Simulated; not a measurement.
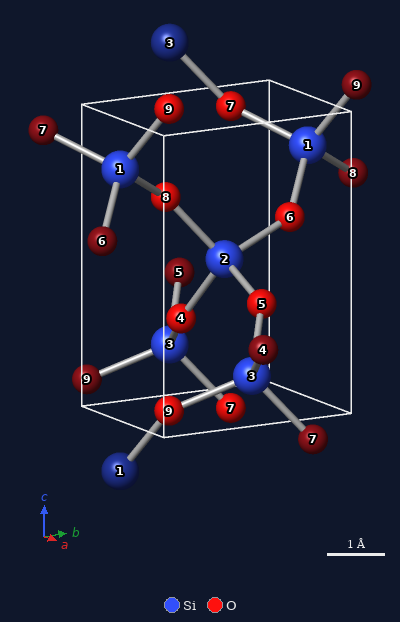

Figure 1. The input geometry (ball-and-stick view of the reduced cell, seen slightly off an axis; neighbours outside the cell are drawn fainter; atoms are numbered from 1 in the order of the input). An atom can appear more than once, as a periodic image. Near neighbours in the periodic cell (some may lie outside the picture): Si has 4 O at 1.60 to 1.62 Å; O has 2 Si at 1.60 to 1.62 Å.

Run report: SiO2, geometry relaxation (part 1 of 2)

SiO2 (C2, 9 atoms in the cell), computed with DFT LDA, scalar-relativistic, plane waves, PAW, no spin polarisation.

The structure derives from an entry of the Crystallography Open Database. Figures and captions count atoms from 1; the log counts them from 0 in places.

## The input
```yaml
crystal:
  lattice:
    - [4.2573816869, -2.4585013378, 0.0]
    - [4.2573816869, 2.4585013378, 0.0]
    - [0.0, 0.0, 5.407]
  atoms:
    - { symbol: Si, position: [0.4701, 0.0, 0.1667] }
    - { symbol: Si, position: [0.52995, 0.47005, 0.5] }
    - { symbol: Si, position: [0.0, 0.5299, 0.8333] }
    - { symbol: O, position: [0.2671, 0.5861, 0.7147] }
    - { symbol: O, position: [0.8536, 0.4137, 0.6193] }
    - { symbol: O, position: [0.5863, 0.1464, 0.3807] }
    - { symbol: O, position: [0.146, 0.2679, 0.0493] }
    - { symbol: O, position: [0.4139, 0.7329, 0.2853] }
    - { symbol: O, position: [0.7321, 0.854, 0.9507] }
basis:
  ecutwfc: 420
kpoints:
  mp_grid: { grid: [6, 6, 4] }
hamiltonian:
  xc: lda
scf:
  occupations: { method: gaussian, width: 0.02 }
output:
  forces: true
  stress: true
  eigenvalues: true
  write_density: true
  write_potential: true
  elf: true
  volumetric_format: npy
relax:
  adjacent_minimum: "off"
  f_tol: 0.005
  max_steps: 80
  cell: { stress_tol: 0.05 }
```

Hardware: 4 threads of Intel Xeon @ 2.70GHz, 189 GiB of memory available, shared host.

Command:
```bash
dft run input.yaml --threads 4 --pin off --max-ram 12288MiB --backend cpu --events-out ev --progress --plain --runs-dir out
```

## Output
```
Engine: dft, x86_64-unknown-linux-gnu
Pseudopotentials: kind: paw
Pseudopotential: Si, paw, valence charge 4, recommended cutoff 420 eV (normal), Si.paw
Pseudopotential: O, paw, valence charge 6, recommended cutoff 420 eV (normal), O.paw
Functional definition: SPW92
  exchange = slater_x
  correlation = pw_c
Crystal: 9 atoms, lattice volume = 113.188 Å³
Basis set: ecut = 420 eV, 2209 PW (Γ)
Bands: 33, of which v1, the nominal top of the filled ones, is band 24 counted from 1 (23 counted from 0)
Symmetry: 2 space group operations
Space group: C2 (ITA 5), of the structure as read, at distance tolerance 4.8e-5 Å
k-points: 47 of 144 (time reversal used)
Non-local potential: Si, projectors of the file, l = 0: 2, l = 1: 2, l = 2: 2
Non-local potential: O, projectors of the file, l = 0: 2, l = 1: 2, l = 2: 1
PAW form: soft (Blöchl's): semilocal exchange-correlation on the pseudo side does not see the compensation charge
PAW frozen core: Si, regenerated for the run's functional, and the local potential with it (the file was generated under x = pbe(κ = 0.804, μ = 0.2195149727645171), c = pbe(β = 0.06672455060314922))
PAW frozen core: O, regenerated for the run's functional, and the local potential with it (the file was generated under x = pbe(κ = 0.804, μ = 0.2195149727645171), c = pbe(β = 0.06672455060314922))
PAW one-centre angular grid: Si, 110 points (default); XC on 64 Gauss nodes
PAW one-centre angular grid: O, 110 points (default); XC on 64 Gauss nodes
Initial density: superposition of atomic densities (neutral atoms: chi_scale 0, normalization atom), corrected by the library's trained network
Initial wavefunctions: pseudopotential atomic-orbital guess
Functional: x = slater, c = lda
SCF iter   1: F=—  HF=-5168.206058 eV  |F-HF|=—  |Δ(HF+E_count)|=         —  Δρ=1.38e-2  dr2=1.93e-1  ethr=1.77e-3  ⟨swp⟩=7.2  Hψ=8232  notcnv=0  defer=7
preconditioner: auto → Resta (q_TF=auto, 2.365 Å⁻¹)  ε∞=3.1  [insulator: Δε(μ)=5.582 eV  Ē_g=16.578 eV  σ=0.020 eV  W_gap=1.00  n_scr=22 (ndim 8)  ℏωp=24.2 eV  f_vac=0.113  D(μ)=0.00/eV (n_scr^D=0)  ε∞_Penn≈3.1]
SCF iter   2: F=—  HF=-5168.151233 eV  |F-HF|=—  |Δ(HF+E_count)|=   5.48e-2  Δρ=3.59e-3  dr2=5.59e-3  ethr=4.02e-4  ⟨swp⟩=2.2  Hψ=3007  notcnv=0  defer=132
SCF iter   3: F=—  HF=-5168.149856 eV  |F-HF|=—  |Δ(HF+E_count)|=   1.38e-3  Δρ=1.72e-3  dr2=2.04e-3  ethr=1.16e-5  ⟨swp⟩=2.0  Hψ=2345  notcnv=0  defer=132
SCF iter   4: F=—  HF=-5168.149314 eV  |F-HF|=—  |Δ(HF+E_count)|=   5.43e-4  Δρ=1.52e-4  dr2=3.24e-5  ethr=4.25e-6  ⟨swp⟩=2.0  Hψ=2265  notcnv=0  defer=132
SCF iter   5: F=—  HF=-5168.149326 eV  |F-HF|=—  |Δ(HF+E_count)|=   1.23e-5  Δρ=2.94e-5  dr2=7.92e-7  ethr=6.75e-8  ⟨swp⟩=3.0  Hψ=2791  notcnv=0  defer=132
SCF iter   6: F=-5168.149327 eV  HF=-5168.149327 eV  |F-HF|=1.43e-8  |Δ(HF+E_count)|=   3.20e-7  Δρ=9.85e-6  dr2=8.11e-8  ethr=2.08e-10  ⟨swp⟩=16.2  Hψ=12118  notcnv=0
SCF 1 converged in 6 iterations: F = -5168.149327 eV  dr2 = 8.11e-8
  greatest PAW one-centre occupation: 0.857 electrons in one spin orbital (limit 2), on the O atom at site 7 (counted from 0), in its partial waves of l = 0
relax step   1: F+E_penalty+E_count = -5168.14932659 eV  Δ(F+E_penalty+E_count) = +0.000e0 eV  max|allowed force component| = 1.674e-1 eV/Å  Δτ_max = 0.0000 Å  P = -0.574 GPa  Ω = 113.188 Å³  (6 SCF iters, dr2 threshold 1.00e-7 eV, accepted)
Crystal: 9 atoms, lattice volume = 112.856 Å³
Initial density: handed on by an earlier stage of this run
Initial wavefunctions: those handed on with the density
iter 1 solved again at ethr=1.46e-6 eV; its pass at ethr=3.10e-3 eV (dr2=7.01e-4 eV) is discarded
SCF iter   1: F=—  HF=-5168.154004 eV  |F-HF|=—  |Δ(HF+E_count)|=         —  Δρ=8.62e-4  dr2=6.37e-4  ethr=1.46e-6  ⟨swp⟩=3.9  Hψ=7627  notcnv=0
preconditioner: auto → Resta (q_TF=auto, 2.366 Å⁻¹)  ε∞=3.1  [insulator: Δε(μ)=5.761 eV  Ē_g=16.725 eV  σ=0.020 eV  W_gap=1.00  n_scr=22 (ndim 8)  ℏωp=24.2 eV  f_vac=0.096  D(μ)=0.00/eV (n_scr^D=0)  ε∞_Penn≈3.1]
SCF iter   2: F=—  HF=-5168.153815 eV  |F-HF|=—  |Δ(HF+E_count)|=   1.89e-4  Δρ=4.11e-4  dr2=1.17e-4  ethr=1.33e-6  ⟨swp⟩=2.8  Hψ=2620  notcnv=0
SCF iter   3: F=—  HF=-5168.153779 eV  |F-HF|=—  |Δ(HF+E_count)|=   3.60e-5  Δρ=1.33e-4  dr2=1.50e-5  ethr=2.44e-7  ⟨swp⟩=2.4  Hψ=2578  notcnv=0
SCF iter   4: F=-5168.153776 eV  HF=-5168.153776 eV  |F-HF|=2.71e-8  |Δ(HF+E_count)|=   3.62e-6  Δρ=2.47e-5  dr2=4.98e-7  ethr=1.87e-9  ⟨swp⟩=11.0  Hψ=13228  notcnv=0
SCF 2 converged in 4 iterations: F = -5168.153776 eV  dr2 = 4.98e-7
  greatest PAW one-centre occupation: 0.858 electrons in one spin orbital (limit 2), on the O atom at site 7 (counted from 0), in its partial waves of l = 0
relax step   2: F+E_penalty+E_count = -5168.15377565 eV  Δ(F+E_penalty+E_count) = -4.449e-3 eV  max|allowed force component| = 1.084e-1 eV/Å  Δτ_max = 0.0044 Å  P = -0.266 GPa  Ω = 112.856 Å³  energy of the carried Pulay correction = +1.727e-3 eV  (4 SCF iters, dr2 threshold 9.00e-7 eV, accepted)
Crystal: 9 atoms, lattice volume = 112.170 Å³
Basis set: ecut = 420 eV, 2181 PW (Γ)
iter 1 solved again at ethr=6.38e-6 eV; its pass at ethr=3.10e-3 eV (dr2=3.06e-3 eV) is discarded
SCF iter   1: F=—  HF=-5168.161170 eV  |F-HF|=—  |Δ(HF+E_count)|=         —  Δρ=1.90e-3  dr2=2.84e-3  ethr=6.38e-6  ⟨swp⟩=3.5  Hψ=8410  notcnv=0
preconditioner: auto → Resta (q_TF=auto, 2.368 Å⁻¹)  ε∞=3.1  [insulator: Δε(μ)=5.788 eV  Ē_g=16.748 eV  σ=0.020 eV  W_gap=1.00  n_scr=22 (ndim 8)  ℏωp=24.3 eV  f_vac=0.092  D(μ)=0.00/eV (n_scr^D=0)  ε∞_Penn≈3.1]
SCF iter   2: F=—  HF=-5168.160370 eV  |F-HF|=—  |Δ(HF+E_count)|=   8.00e-4  Δρ=9.67e-4  dr2=6.10e-4  ethr=5.92e-6  ⟨swp⟩=2.1  Hψ=2443  notcnv=0
SCF iter   3: F=—  HF=-5168.160190 eV  |F-HF|=—  |Δ(HF+E_count)|=   1.80e-4  Δρ=2.95e-4  dr2=7.16e-5  ethr=1.27e-6  ⟨swp⟩=2.3  Hψ=2605  notcnv=0
SCF iter   4: F=—  HF=-5168.160173 eV  |F-HF|=—  |Δ(HF+E_count)|=   1.74e-5  Δρ=5.54e-5  dr2=2.17e-6  ethr=1.49e-7  ⟨swp⟩=2.0  Hψ=2404  notcnv=0
SCF iter   5: F=-5168.160173 eV  HF=-5168.160173 eV  |F-HF|=1.38e-7  |Δ(HF+E_count)|=   5.25e-7  Δρ=1.88e-5  dr2=2.84e-7  ethr=1.53e-9  ⟨swp⟩=12.0  Hψ=12566  notcnv=0
SCF 3 converged in 5 iterations: F = -5168.160173 eV  dr2 = 2.84e-7
  greatest PAW one-centre occupation: 0.858 electrons in one spin orbital (limit 2), on the O atom at site 8 (counted from 0), in its partial waves of l = 0
relax step   3: F+E_penalty+E_count = -5168.16017299 eV  Δ(F+E_penalty+E_count) = -6.397e-3 eV  max|allowed force component| = 6.019e-2 eV/Å  Δτ_max = 0.0111 Å  P = +0.122 GPa  Ω = 112.170 Å³  energy of the carried Pulay correction = +5.324e-3 eV  (5 SCF iters, dr2 threshold 7.35e-7 eV, accepted)
Crystal: 9 atoms, lattice volume = 110.430 Å³
Basis set: ecut = 420 eV, 2171 PW (Γ)
iter 1 solved again at ethr=6.18e-5 eV; its pass at ethr=3.10e-3 eV (dr2=2.97e-2 eV) is discarded
SCF iter   1: F=—  HF=-5168.183824 eV  |F-HF|=—  |Δ(HF+E_count)|=         —  Δρ=6.33e-3  dr2=3.01e-2  ethr=6.18e-5  ⟨swp⟩=3.0  Hψ=8167  notcnv=0
preconditioner: auto → Resta (q_TF=auto, 2.375 Å⁻¹)  ε∞=3.1  [insulator: Δε(μ)=5.824 eV  Ē_g=16.763 eV  σ=0.020 eV  W_gap=1.00  n_scr=22 (ndim 8)  ℏωp=24.5 eV  f_vac=0.084  D(μ)=0.00/eV (n_scr^D=0)  ε∞_Penn≈3.1]
SCF iter   2: F=—  HF=-5168.174989 eV  |F-HF|=—  |Δ(HF+E_count)|=   8.84e-3  Δρ=3.31e-3  dr2=7.46e-3  ethr=6.18e-5  ⟨swp⟩=3.0  Hψ=2822  notcnv=0
SCF iter   3: F=—  HF=-5168.172541 eV  |F-HF|=—  |Δ(HF+E_count)|=   2.45e-3  Δρ=8.51e-4  dr2=5.57e-4  ethr=1.55e-5  ⟨swp⟩=2.2  Hψ=2548  notcnv=0
SCF iter   4: F=—  HF=-5168.172405 eV  |F-HF|=—  |Δ(HF+E_count)|=   1.36e-4  Δρ=1.91e-4  dr2=2.45e-5  ethr=1.16e-6  ⟨swp⟩=2.0  Hψ=2401  notcnv=0
SCF iter   5: F=—  HF=-5168.172408 eV  |F-HF|=—  |Δ(HF+E_count)|=   2.44e-6  Δρ=3.30e-5  dr2=1.26e-6  ethr=5.11e-8  ⟨swp⟩=2.0  Hψ=2647  notcnv=0
SCF iter   6: F=-5168.172408 eV  HF=-5168.172408 eV  |F-HF|=1.24e-7  |Δ(HF+E_count)|=   5.52e-7  Δρ=1.44e-5  dr2=1.72e-7  ethr=4.72e-10  ⟨swp⟩=11.3  Hψ=11668  notcnv=0
SCF 4 converged in 6 iterations: F = -5168.172408 eV  dr2 = 1.72e-7
relax step   4: F+E_penalty+E_count = -5168.17240796 eV  Δ(F+E_penalty+E_count) = -1.223e-2 eV  max|allowed force component| = 2.816e-2 eV/Å  Δτ_max = 0.0460 Å  P = +0.053 GPa  Ω = 110.430 Å³  energy of the carried Pulay correction = +1.453e-2 eV  (6 SCF iters, dr2 threshold 2.26e-7 eV, accepted)
Crystal: 9 atoms, lattice volume = 110.603 Å³
iter 1 solved again at ethr=1.63e-6 eV; its pass at ethr=3.10e-3 eV (dr2=7.83e-4 eV) is discarded
SCF iter   1: F=—  HF=-5168.172833 eV  |F-HF|=—  |Δ(HF+E_count)|=         —  Δρ=1.03e-3  dr2=8.45e-4  ethr=1.63e-6  ⟨swp⟩=3.1  Hψ=7830  notcnv=0
preconditioner: auto → Resta (q_TF=auto, 2.374 Å⁻¹)  ε∞=3.1  [insulator: Δε(μ)=5.808 eV  Ē_g=16.745 eV  σ=0.020 eV  W_gap=1.00  n_scr=22 (ndim 8)  ℏωp=24.5 eV  f_vac=0.086  D(μ)=0.00/eV (n_scr^D=0)  ε∞_Penn≈3.1]
SCF iter   2: F=—  HF=-5168.172592 eV  |F-HF|=—  |Δ(HF+E_count)|=   2.41e-4  Δρ=5.31e-4  dr2=2.18e-4  ethr=1.63e-6  ⟨swp⟩=2.0  Hψ=2397  notcnv=0
SCF iter   3: F=—  HF=-5168.172524 eV  |F-HF|=—  |Δ(HF+E_count)|=   6.78e-5  Δρ=1.26e-4  dr2=1.26e-5  ethr=4.53e-7  ⟨swp⟩=3.0  Hψ=2543  notcnv=0
SCF iter   4: F=—  HF=-5168.172521 eV  |F-HF|=—  |Δ(HF+E_count)|=   3.11e-6  Δρ=3.12e-5  dr2=8.21e-7  ethr=2.62e-8  ⟨swp⟩=2.0  Hψ=2434  notcnv=0
SCF iter   5: F=-5168.172521 eV  HF=-5168.172521 eV  |F-HF|=1.55e-8  |Δ(HF+E_count)|=   5.22e-8  Δρ=6.56e-6  dr2=4.85e-8  ethr=6.64e-10  ⟨swp⟩=11.2  Hψ=11513  notcnv=0
SCF 5 converged in 5 iterations: F = -5168.172521 eV  dr2 = 4.85e-8
relax step   5: F+E_penalty+E_count = -5168.17252144 eV  Δ(F+E_penalty+E_count) = -1.135e-4 eV  max|allowed force component| = 5.979e-3 eV/Å  Δτ_max = 0.0075 Å  P = -0.011 GPa  Ω = 110.603 Å³  energy of the carried Pulay correction = +1.361e-2 eV  (5 SCF iters, dr2 threshold 3.19e-7 eV, accepted)
Crystal: 9 atoms, lattice volume = 110.598 Å³
iter 1 solved again at ethr=2.73e-8 eV; its pass at ethr=3.10e-3 eV (dr2=1.31e-5 eV) is discarded
SCF iter   1: F=—  HF=-5168.172566 eV  |F-HF|=—  |Δ(HF+E_count)|=         —  Δρ=1.40e-4  dr2=1.44e-5  ethr=2.73e-8  ⟨swp⟩=3.0  Hψ=7218  notcnv=0
preconditioner: auto → Resta (q_TF=auto, 2.374 Å⁻¹)  ε∞=3.1  [insulator: Δε(μ)=5.810 eV  Ē_g=16.747 eV  σ=0.020 eV  W_gap=1.00  n_scr=22 (ndim 8)  ℏωp=24.5 eV  f_vac=0.086  D(μ)=0.00/eV (n_scr^D=0)  ε∞_Penn≈3.1]
SCF iter   2: F=—  HF=-5168.172563 eV  |F-HF|=—  |Δ(HF+E_count)|=   2.84e-6  Δρ=7.34e-5  dr2=3.92e-6  ethr=2.73e-8  ⟨swp⟩=2.0  Hψ=2374  notcnv=0
SCF iter   3: F=—  HF=-5168.172560 eV  |F-HF|=—  |Δ(HF+E_count)|=   3.00e-6  Δρ=1.45e-5  dr2=1.68e-7  ethr=8.16e-9  ⟨swp⟩=2.8  Hψ=2729  notcnv=0
SCF iter   4: F=—  HF=-5168.172560 eV  |F-HF|=—  |Δ(HF+E_count)|=   2.85e-8  Δρ=5.47e-6  dr2=2.41e-8  ethr=3.50e-10  ⟨swp⟩=2.0  Hψ=2545  notcnv=0
SCF iter   5: F=-5168.172560 eV  HF=-5168.172560 eV  |F-HF|=1.12e-10  |Δ(HF+E_count)|=   1.83e-9  Δρ=1.51e-6  dr2=2.06e-9  ethr=4.65e-12  ⟨swp⟩=7.2  Hψ=9891  notcnv=0
SCF 6 converged in 5 iterations: F = -5168.172560 eV  dr2 = 2.06e-9
relax step   6: F+E_penalty+E_count = -5168.17256009 eV  Δ(F+E_penalty+E_count) = -3.865e-5 eV  max|allowed force component| = 1.181e-3 eV/Å  Δτ_max = 0.0013 Å  P = +0.002 GPa  Ω = 110.598 Å³  energy of the carried Pulay correction = +1.364e-2 eV  (5 SCF iters, dr2 threshold 2.23e-9 eV, accepted)
Initial wavefunctions: pseudopotential atomic-orbital guess (no wavefunctions were taken with the density)
iter 1 solved again at ethr=2.45e-7 eV; its pass at ethr=3.10e-3 eV (dr2=1.18e-4 eV) is discarded
SCF iter   1: F=—  HF=-5168.160299 eV  |F-HF|=—  |Δ(HF+E_count)|=         —  Δρ=2.29e-4  dr2=8.39e-6  ethr=2.45e-7  ⟨swp⟩=3.6  Hψ=13046  notcnv=0
preconditioner: auto → Resta (q_TF=auto, 2.374 Å⁻¹)  ε∞=3.1  [insulator: Δε(μ)=5.809 eV  Ē_g=16.746 eV  σ=0.020 eV  W_gap=1.00  n_scr=22 (ndim 8)  ℏωp=24.5 eV  f_vac=0.087  D(μ)=0.00/eV (n_scr^D=0)  ε∞_Penn≈3.1]
SCF iter   2: F=—  HF=-5168.160299 eV  |F-HF|=—  |Δ(HF+E_count)|=   7.85e-8  Δρ=1.06e-4  dr2=1.99e-6  ethr=1.75e-8  ⟨swp⟩=2.0  Hψ=2397  notcnv=0
SCF iter   3: F=—  HF=-5168.160298 eV  |F-HF|=—  |Δ(HF+E_count)|=   1.06e-6  Δρ=3.54e-5  dr2=1.68e-7  ethr=4.14e-9  ⟨swp⟩=2.0  Hψ=2278  notcnv=0
SCF iter   4: F=—  HF=-5168.160298 eV  |F-HF|=—  |Δ(HF+E_count)|=   4.00e-8  Δρ=1.00e-6  dr2=6.38e-10  ethr=3.50e-10  ⟨swp⟩=2.7  Hψ=2681  notcnv=0
SCF iter   5: F=-5168.160298 eV  HF=-5168.160298 eV  |F-HF|=1.36e-11  |Δ(HF+E_count)|=  6.37e-11  Δρ=1.86e-7  dr2=2.66e-11  ethr=1.00e-12  ⟨swp⟩=7.3  Hψ=7596  notcnv=0
SCF 7 converged in 5 iterations: F = -5168.160298 eV  dr2 = 2.66e-11
relax step   7: F+E_penalty+E_count = -5168.16029807 eV  Δ(F+E_penalty+E_count) = +1.226e-2 eV  max|allowed force component| = 1.256e-3 eV/Å  Δτ_max = 0.0000 Å  P = -0.184 GPa  Ω = 110.598 Å³  stress off target by 1.90e-1 GPa  SCF on the basis re-selected at this cell (its energy is not comparable with the rows above)  (5 SCF iters)
basis re-selected at this cell: Δ(F+E_penalty+E_count) = +1.226e-2 eV, ΔP = -0.185 GPa vs the last step (what re-selecting the basis moved, of the pressure what is left beyond the Pulay correction that the steps carried, after the strain that the cell walked since its last selection, with what the two solves' SCF thresholds leave and, on support functions, any second-order correction that the steps lacked; it is no measure of the basis error at this ecutwfc). The dense FFT grid was sized anew with the basis: this SCF ran on 36×36×36 points, the steps before it on 36×36×40, so part of this shift can come from that change (see relax.cell in the input reference). This SCF's stress stands 1.90e-1 GPa from its target on what of the cell is left free (relax.cell.stress_tol is 5.00e-2 GPa) and its largest allowed force component is 1.26e-3 eV/Å (relax.f_tol is 5.00e-3 eV/Å): not within both, so this SCF does not close the relaxation
Crystal: 9 atoms, lattice volume = 110.148 Å³
iter 1 solved again at ethr=2.17e-6 eV; its pass at ethr=3.10e-3 eV (dr2=1.04e-3 eV) is discarded
SCF iter   1: F=—  HF=-5168.163348 eV  |F-HF|=—  |Δ(HF+E_count)|=         —  Δρ=1.18e-3  dr2=1.03e-3  ethr=2.17e-6  ⟨swp⟩=3.0  Hψ=8063  notcnv=0
preconditioner: auto → Resta (q_TF=auto, 2.376 Å⁻¹)  ε∞=3.1  [insulator: Δε(μ)=5.827 eV  Ē_g=16.761 eV  σ=0.020 eV  W_gap=1.00  n_scr=22 (ndim 8)  ℏωp=24.5 eV  f_vac=0.083  D(μ)=0.00/eV (n_scr^D=0)  ε∞_Penn≈3.1]
SCF iter   2: F=—  HF=-5168.163062 eV  |F-HF|=—  |Δ(HF+E_count)|=   2.87e-4  Δρ=6.14e-4  dr2=2.30e-4  ethr=2.14e-6  ⟨swp⟩=2.4  Hψ=2397  notcnv=0
SCF iter   3: F=—  HF=-5168.162994 eV  |F-HF|=—  |Δ(HF+E_count)|=   6.74e-5  Δρ=1.79e-4  dr2=2.63e-5  ethr=4.79e-7  ⟨swp⟩=2.1  Hψ=2611  notcnv=0
SCF iter   4: F=—  HF=-5168.162986 eV  |F-HF|=—  |Δ(HF+E_count)|=   8.55e-6  Δρ=3.38e-5  dr2=7.28e-7  ethr=5.48e-8  ⟨swp⟩=2.0  Hψ=2397  notcnv=0
SCF iter   5: F=-5168.162986 eV  HF=-5168.162986 eV  |F-HF|=1.15e-8  |Δ(HF+E_count)|=   1.77e-7  Δρ=5.29e-6  dr2=2.78e-8  ethr=1.89e-10  ⟨swp⟩=10.7  Hψ=11320  notcnv=0
SCF 8 converged in 5 iterations: F = -5168.162986 eV  dr2 = 2.78e-8
relax step   8: F+E_penalty+E_count = -5168.16298591 eV  Δ(F+E_penalty+E_count) = -2.688e-3 eV  max|allowed force component| = 6.811e-4 eV/Å  Δτ_max = 0.0080 Å  P = -0.021 GPa  Ω = 110.148 Å³  energy of the carried Pulay correction = +2.391e-3 eV  (5 SCF iters, dr2 threshold 9.07e-8 eV, accepted)
iter 1 solved again at ethr=2.51e-7 eV; its pass at ethr=3.10e-3 eV (dr2=1.21e-4 eV) is discarded
SCF iter   1: F=—  HF=-5168.160336 eV  |F-HF|=—  |Δ(HF+E_count)|=         —  Δρ=4.81e-5  dr2=4.02e-7  ethr=2.51e-7  ⟨swp⟩=3.6  Hψ=13055  notcnv=0
preconditioner: auto → Resta (q_TF=auto, 2.376 Å⁻¹)  ε∞=3.1  [insulator: Δε(μ)=5.823 eV  Ē_g=16.757 eV  σ=0.020 eV  W_gap=1.00  n_scr=22 (ndim 8)  ℏωp=24.5 eV  f_vac=0.083  D(μ)=0.00/eV (n_scr^D=0)  ε∞_Penn≈3.1]
SCF iter   2: F=—  HF=-5168.160337 eV  |F-HF|=—  |Δ(HF+E_count)|=   1.13e-6  Δρ=2.22e-5  dr2=1.05e-7  ethr=8.38e-10  ⟨swp⟩=2.1  Hψ=2506  notcnv=0
SCF iter   3: F=—  HF=-5168.160337 eV  |F-HF|=—  |Δ(HF+E_count)|=   1.76e-8  Δρ=8.46e-6  dr2=1.29e-8  ethr=2.19e-10  ⟨swp⟩=2.0  Hψ=2396  notcnv=0
SCF iter   4: F=—  HF=-5168.160337 eV  |F-HF|=—  |Δ(HF+E_count)|=   4.31e-9  Δρ=4.89e-7  dr2=4.41e-10  ethr=2.69e-11  ⟨swp⟩=2.0  Hψ=2676  notcnv=0
SCF iter   5: F=-5168.160337 eV  HF=-5168.160337 eV  |F-HF|=1.73e-11  |Δ(HF+E_count)|=  1.15e-10  Δρ=2.03e-7  dr2=2.94e-11  ethr=1.00e-12  ⟨swp⟩=6.9  Hψ=7505  notcnv=0
SCF 9 converged in 5 iterations: F = -5168.160337 eV  dr2 = 2.94e-11
relax step   9: F+E_penalty+E_count = -5168.16033744 eV  Δ(F+E_penalty+E_count) = +2.648e-3 eV  max|allowed force component| = 7.519e-4 eV/Å  Δτ_max = 0.0000 Å  P = -0.040 GPa  Ω = 110.148 Å³  stress off target by 4.34e-2 GPa  SCF on the basis re-selected at this cell (its energy is not comparable with the rows above)  (5 SCF iters)
```

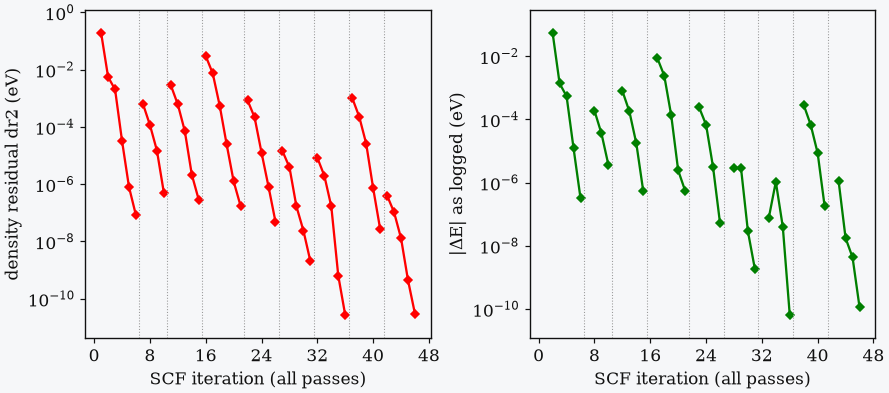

Figure 2. Convergence of the self-consistent field: density residual dr2 and size of the energy change against the SCF iteration. The dotted lines part the SCF passes of the relaxation: geometry steps, rejected trials and re-solves on a re-selected basis. The 9 passes take 4 to 6 iterations each, 46 in all.

Time and hardware: the LDA cell relaxation behind this (9 atoms in its input) took 43 s on 4 threads of Intel Xeon at 2.7 GHz. The machine was shared, and the program was a development build.
